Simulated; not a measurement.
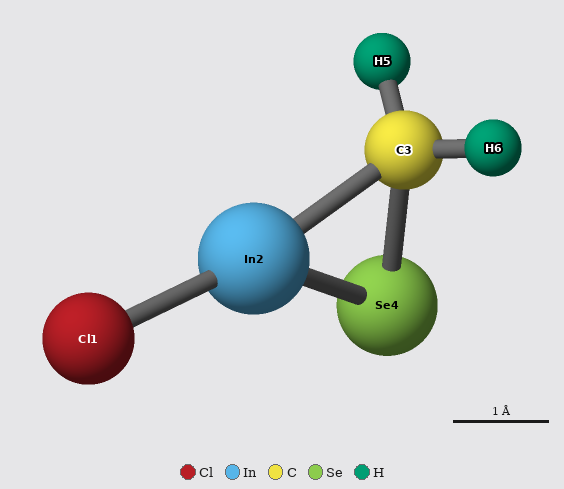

Fig. 1: The structure as given in the input (ball-and-stick view, seen at a tilt; atoms are numbered from 1 in the order of the input). Sticks mark near contacts. Bond lengths as drawn: Cl–In 2.28 Å, C–H 1.08 Å, C–In 2.10 Å, C–Se 2.05 Å and In–Se 2.49 Å.

# Single-point calculation of CH₂ClInSe (charge +1)

System: CH₂ClInSe, charge +1, multiplicity 2.
Method: UKS RPBE-d4/def2-mTZVP.

The geometry comes from this level: PBE0-D4/def2-TZVP.

**Log**
```
Functional definition: RPBE
  name "RPBE"
  cite "Hammer, Hansen & Nørskov, Phys. Rev. B 59, 7413 (1999) doi:10.1103/PhysRevB.59.7413"
  cite "Perdew, Burke & Ernzerhof, Phys. Rev. Lett. 77, 3865 (1996) doi:10.1103/PhysRevLett.77.3865"
  parameter kappa = 0.804
  parameter beta = 0.06672455060314922
  exchange = rpbe_x(kappa = kappa, mu = beta*pi^2/3)
  correlation = pbe_c(beta = beta)
these checks for a lower state are left out or cut short: stability, starts, cluster_reference, orbital_swaps, neighbouring_geometries, increment
1235 factors; their error is unknown
mean field evaluation 1: about -84716.6616 eV, gradient 6.5e1 eV
mean field evaluation 2: about -84631.2687 eV, gradient 1.1e2 eV
mean field evaluation 4: about -84734.3636 eV, gradient 2.4e1 eV
mean field evaluation 8: about -84737.6261 eV, gradient 4.0e0 eV
mean field evaluation 16: about -84737.6913 eV, gradient 6.4e-2 eV
mean field evaluation 32: about -84737.6930 eV, gradient 1.5e-3 eV
mean field -84737.69300549 eV, -3114.0527806804 hartree, gradient 3.0e-6 eV, S^2 0.753928; 0 other end points of the search recorded, 0 dependent functions left out
reference -84737.69304756 eV, -3114.0527822265 hartree; 40, 39 occupied and 79, 80 virtual orbitals, 1235 factors
Total energy: -84738.14618380 eV, -3114.0694346764 hartree
Relativity: scalar
Checks for a lower state left out: stability, starts, cluster_reference, orbital_swaps, neighbouring_geometries, increment
```

The run was set up as follows.

**Input**
```yaml
crystal:
  periodic: [false, false, false]
  atoms:
    - {symbol: Cl, position_ang: [0.111366, -3.170680, 1.192614]}
    - {symbol: In, position_ang: [-0.020183, -1.064516, 0.334290]}
    - {symbol: C, position_ang: [0.197476, 0.977695, -0.103721]}
    - {symbol: Se, position_ang: [-1.182778, 0.247535, -1.429967]}
    - {symbol: H, position_ang: [-0.218986, 1.701472, 0.588139]}
    - {symbol: H, position_ang: [1.113104, 1.308484, -0.581365]}
basis:
  gaussian: {orbitals: def2-mTZVP, nuclear_model: gaussian}
total_charge: 1
magnetization: {spin_polarized: true, initial_magnetization: 1}
hamiltonian: {xc: {name: RPBE}, dispersion: d4, pseudopotentials: {relativity: scalar}}
scf: {lower_state_search: off}
```

Launched with:
```bash
dft run in.yaml --threads 4 --pin off --events-out ev --progress --plain --max-ram 10444MiB
```

**Summary**

```tsv
quantity	value
outcome	converged
total energy	−84738.1462 eV
mean-field energy	−84737.6930 eV
dispersion energy	−0.4531 eV
⟨S²⟩	0.754
hardware	4 threads of Arm Neoverse V2, 23 GiB of memory available, shared host
wall time	3.1 s (CPU time 11 s)
peak memory	0.24 GiB
```
